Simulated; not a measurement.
Single-point calculation, with input and output: Ga3Sb

System: Ga3Sb (I4mm, 4 atoms in the cell).
Method: DFT PBE, scalar-relativistic, plane waves, PAW, no spin polarisation.

The structure derives from a Materials Project entry. It belongs to a series of runs on one base structure; here: atom 4 (Sb) moved -0.225 A along Cartesian [0 0 1]. Figures and captions count atoms from 1; the log counts them from 0 in places.

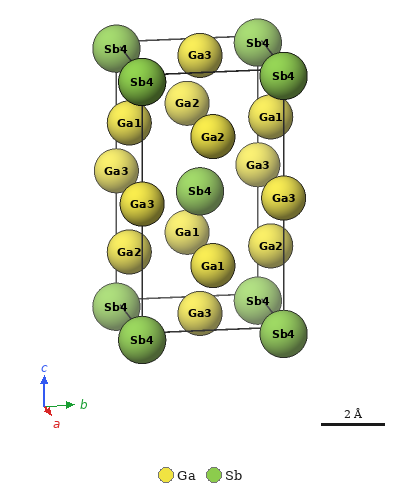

*The input geometry (spheres-only view of the cell 2 times as large as that of the calculation, set on its symmetry axes, seen slightly off an axis; atoms are numbered from 1 in the order of the input). An atom can appear more than once, as a periodic image.*

Input file:
```yaml
crystal:
  lattice:
    - [-2.285665825, 2.285665825, 4.2203249441]
    - [2.285665825, -2.285665825, 4.2203249441]
    - [2.285665825, 2.285665825, -4.2203249441]
  atoms:
    - { symbol: Ga, position: [0.75, 0.25, 0.5] }
    - { symbol: Ga, position: [0.25, 0.75, 0.5] }
    - { symbol: Ga, position: [0.5, 0.5, 0.0] }
    - { symbol: Sb, position: [-0.0266567152, -0.0266567152, 0.0] }
basis:
  ecutwfc: 420
kpoints:
  mp_grid: { grid: [14, 14, 14] }
hamiltonian:
  xc: pbe
scf:
  occupations: { method: gaussian, width: 0.15 }
output:
  forces: true
  stress: true
  eigenvalues: true
  write_density: true
  write_potential: true
  elf: true
  volumetric_format: npy
```

Machine: 1 thread of AMD EPYC (Zen 5), 32 GiB of memory available, shared host.

Launched with:
```bash
dft run input.yaml --threads 1 --pin off --max-ram 2560MiB --backend cpu --events-out ev --progress --plain --runs-dir out
```

Output:
```
Engine: dft, x86_64-unknown-linux-gnu
Pseudopotentials: kind: paw
Pseudopotential: Ga, paw, valence charge 13, recommended cutoff 420 eV (normal), Ga.paw
Pseudopotential: Sb, paw, valence charge 15, recommended cutoff 420 eV (normal), Sb.paw
Functional definition: PBE
  parameter kappa = 0.804
  parameter beta = 0.06672455060314922
  exchange = pbe_x(kappa = kappa, mu = beta*pi^2/3)
  correlation = pbe_c(beta = beta)
Crystal: 4 atoms, lattice volume = 88.192 Å³
Basis set: ecut = 420 eV, 1695 PW (Γ), exchange–correlation on 72×72×72 points (8 copies of the dense FFT grid, shifted against one another)
Bands: 33, of which v1, the nominal top of the filled ones, is band 27 counted from 1 (26 counted from 0)
Symmetry: 8 space group operations
Space group: I4mm (ITA 107), of the structure as read, at distance tolerance 4.5e-5 Å
k-points: 244 of 2744 (time reversal used)
Non-local potential: Ga, projectors of the file, l = 0: 2, l = 1: 2, l = 2: 3, l = 3: 1
Non-local potential: Sb, projectors of the file, l = 0: 2, l = 1: 2, l = 2: 2, l = 3: 2
PAW form: soft (Blöchl's): semilocal exchange-correlation on the pseudo side does not see the compensation charge
PAW one-centre angular grid: Ga, 590 points (default); XC on 64 Gauss nodes
PAW one-centre angular grid: Sb, 590 points (default); XC on 64 Gauss nodes
Initial density: superposition of atomic densities (neutral atoms: chi_scale 0, normalization atom), corrected by the library's trained network
Initial wavefunctions: pseudopotential atomic-orbital guess
Functional: x = pbe(κ = 0.804, μ = 0.2195149727645171), c = pbe(β = 0.06672455060314922)
SCF iter   1: F=—  HF=-17833.203689 eV  |F-HF|=—  |Δ(HF+E_count)|=         —  Δρ=1.32e-3  dr2=1.47e-3  ethr=1.77e-3  ⟨swp⟩=6.2  Hψ=32060  notcnv=0  defer=2
preconditioner: auto → Kerker (q_TF=auto, 2.514 Å⁻¹)  [metal: Δε(μ)=0.017 eV  Ē_g=14.486 eV  σ=0.150 eV  W_gap=0.06  n_scr=22 (ndim 8)  ℏωp=26.2 eV  f_vac=0.000  D(μ)=1.42/eV (n_scr^D=10)]
SCF iter   2: F=—  HF=-17833.201631 eV  |F-HF|=—  |Δ(HF+E_count)|=   2.06e-3  Δρ=7.96e-4  dr2=5.32e-4  ethr=2.71e-6  ⟨swp⟩=2.0  Hψ=16494  notcnv=0  defer=2
SCF iter   3: F=—  HF=-17833.201637 eV  |F-HF|=—  |Δ(HF+E_count)|=   5.56e-6  Δρ=3.16e-4  dr2=9.38e-5  ethr=9.85e-7  ⟨swp⟩=2.0  Hψ=14373  notcnv=0  defer=2
SCF iter   4: F=—  HF=-17833.201620 eV  |F-HF|=—  |Δ(HF+E_count)|=   1.68e-5  Δρ=1.46e-4  dr2=1.95e-5  ethr=1.74e-7  ⟨swp⟩=2.0  Hψ=12884  notcnv=0  defer=2
SCF iter   5: F=—  HF=-17833.201616 eV  |F-HF|=—  |Δ(HF+E_count)|=   4.31e-6  Δρ=8.30e-5  dr2=6.70e-6  ethr=3.60e-8  ⟨swp⟩=2.2  Hψ=13592  notcnv=0  defer=2
SCF iter   6: F=—  HF=-17833.201614 eV  |F-HF|=—  |Δ(HF+E_count)|=   1.42e-6  Δρ=2.52e-5  dr2=5.80e-7  ethr=1.24e-8  ⟨swp⟩=2.0  Hψ=14405  notcnv=0  defer=2
SCF iter   7: F=-17833.201614 eV  HF=-17833.201614 eV  |F-HF|=6.21e-8  |Δ(HF+E_count)|=   2.38e-7  Δρ=9.97e-6  dr2=7.14e-8  ethr=1.85e-10  ⟨swp⟩=9.4  Hψ=60316  notcnv=0
SCF 1 converged in 7 iterations: F = -17833.201614 eV  dr2 = 7.14e-8
  greatest PAW one-centre occupation: 0.996 electrons in one spin orbital (limit 2), on the Sb atom at site 3 (counted from 0), in its partial waves of l = 2
SCF converged after 7 iterations
Free energy (F): -17833.201614 eV
Harris-Foulkes:  -17833.201614 eV  (|F-HF|=6.21e-8)
Internal energy: -17833.185605 eV  (E = F + TS)
E sigma→0 (E₀):  -17833.193609 eV
Entropy (-TS):   -0.016009 eV (-4.002 meV/atom)
Fermi energy:    9.673213 eV
--- Per-component energies (eV) ---
  E_band       = -280.468839
  E_kinetic    = 549.116718
  E_local      = -6974.339004  (includes V_loc(G=0)·N_el)
  E_nonlocal   = 1626.577868
  E_hartree    = 3247.052038
  E_xc         = -346.600152
  E_vxc        = -270.312346  (∫ρ·V_xc dr)
  E_paw        = -10528.578894  (= ΣΔE_a)
  E_vpaw       = -1705.626693  (= ΣTr[D̂ρ^β])
  E_aug_tail   = -0.000356  (compensation charges beyond the density's cutoff)
  E_ewald      = -5406.413823
  E_smearing   = -0.016009  (= −TS)
  E_closure    = 0.000000  (closes the sum)
  Σ components = -17833.201614   (vs F -17833.201614, Δ=0.00e0)
--- Forces (eV/Å), atoms counted from 1 ---
  atom   1  Ga    -0.00000000    -0.00000000    -0.36394923
  atom   2  Ga     0.00000000     0.00000000    -0.36394923
  atom   3  Ga     0.00000000     0.00000000     0.07525143
  atom   4  Sb    -0.00000000    -0.00000000     0.65264366
  max |Σ_I F_I| component: 3.36e-6 eV/Å
--- Stress (GPa, compression-positive) ---
        0.570159      -0.000000      -0.000000
       -0.000000       0.570159       0.000000
       -0.000000      -0.000000       0.448472
  P = ⅓ Tr σ = 0.5296 GPa (5.296 kbar)
--- Band table (eV; the first three rows and the last of 244) ---
  k-point 0: bands = ["-19.4823", "-19.4823", "-19.4804", "-19.4788", "-19.4746", "-5.2838", "-5.2527", "-5.2415", "-5.2254", "-5.2254", "-5.2089", "-5.2089", "-5.1997", "-5.1588", "-5.1251", "-5.1173", "-5.1136", "-5.0913", "-5.0913", "-5.0779", "-1.9697", "4.7490", "6.7770", "6.9690", "7.5682", "7.6614", "7.6614", "9.2871", "9.2871", "9.8178", "10.1813", "12.4488", "12.4488"]
  k-point 1: bands = ["-19.4824", "-19.4823", "-19.4803", "-19.4786", "-19.4747", "-5.2802", "-5.2499", "-5.2441", "-5.2244", "-5.2192", "-5.2151", "-5.2117", "-5.1900", "-5.1576", "-5.1268", "-5.1177", "-5.1157", "-5.0957", "-5.0946", "-5.0793", "-1.9025", "4.5394", "6.5567", "6.7932", "7.4085", "7.5272", "8.0305", "8.7959", "9.5821", "10.6423", "10.6946", "11.6648", "12.5444"]
  k-point 2: bands = ["-19.4825", "-19.4823", "-19.4801", "-19.4782", "-19.4748", "-5.2722", "-5.2475", "-5.2401", "-5.2216", "-5.2211", "-5.2189", "-5.2063", "-5.1744", "-5.1548", "-5.1328", "-5.1216", "-5.1190", "-5.1082", "-5.1036", "-5.0817", "-1.7019", "4.0798", "5.9041", "6.7727", "7.0030", "7.3313", "7.8679", "9.1553", "10.5098", "10.5739", "11.7018", "11.8378", "12.8520"]
  k-point 243: bands = ["-19.4820", "-19.4820", "-19.4803", "-19.4791", "-19.4745", "-5.2911", "-5.2843", "-5.2843", "-5.2628", "-5.2354", "-5.1950", "-5.1792", "-5.1548", "-5.1548", "-5.1296", "-5.1212", "-5.0899", "-5.0780", "-5.0732", "-5.0732", "-0.7240", "1.3211", "5.0087", "6.0746", "6.0746", "6.1479", "12.2018", "13.3136", "13.3136", "13.7348", "14.4421", "14.4421", "14.9868"]
```

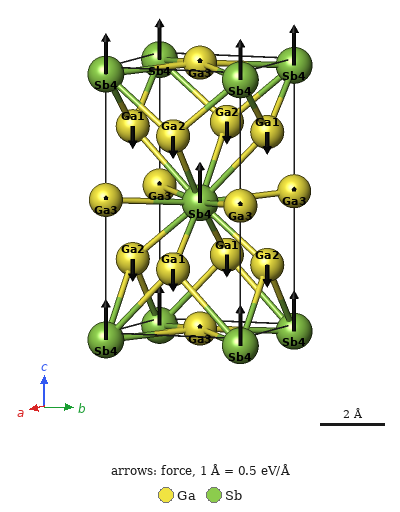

*Forces on the atoms as black arrows (ball-and-stick view of the cell 2 times as large as that of the calculation, set on its symmetry axes, seen slightly off an axis; atoms are numbered from 1 in the order of the input).*

The largest act on Sb4 (0.65 eV/Å); Ga1, Ga2 (0.36 eV/Å). The geometry is not a stationary point of this energy.

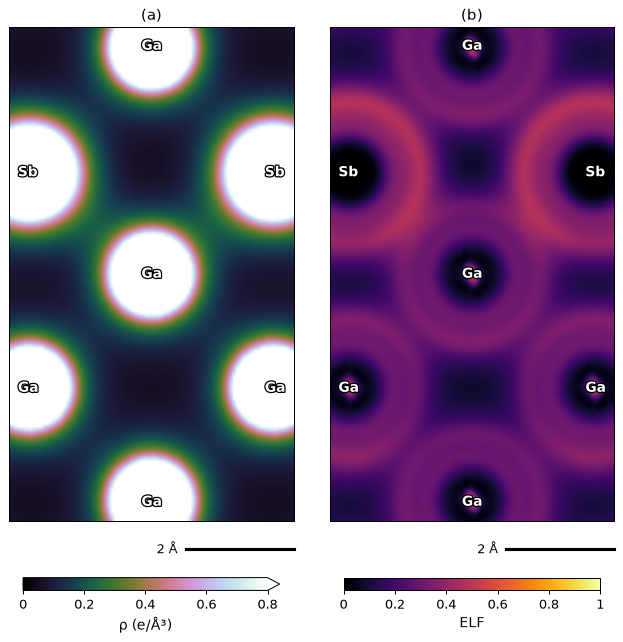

*(a) valence electron density; (b) ELF on the (010) plane of the conventional cell.*

Ga–Sb (2.96 Å): ρ is about 0.23 e/Å³ halfway; the ELF is about 0.45 at the midpoint, as expected for metallic bonding. Away from the nuclei the density in this plane falls to 0.06 e/Å³ at its lowest. The strong features right at Ga lie inside the PAW spheres (semicore, d or f shells) and say nothing about bonding. In a PAW calculation such maps are meaningful between the atoms, not at the nuclei.

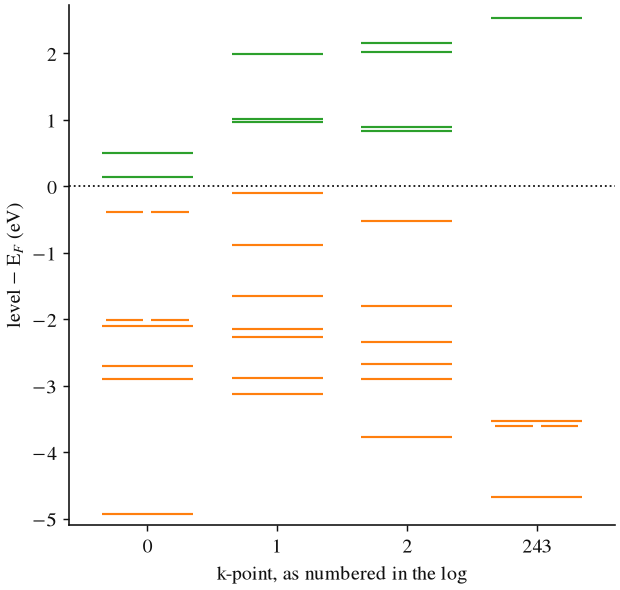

*Kohn–Sham levels near the Fermi level (dotted) at the few k-points that the log prints; levels within 0.02 eV of each other stand side by side.*

The system is metallic on the full mesh.

Summary:

```csv
quantity,value
outcome,converged
space group (tolerance 0.01 Å),I4mm (107)
electrons treated,54
free energy,−17833.2016 eV
Fermi energy,9.673 eV
gap on the k-point mesh,none (metallic)
pressure,0.53 GPa
largest force (length of the vector),0.653 eV/Å
wall time,28 s
peak memory,0.76 GiB
```
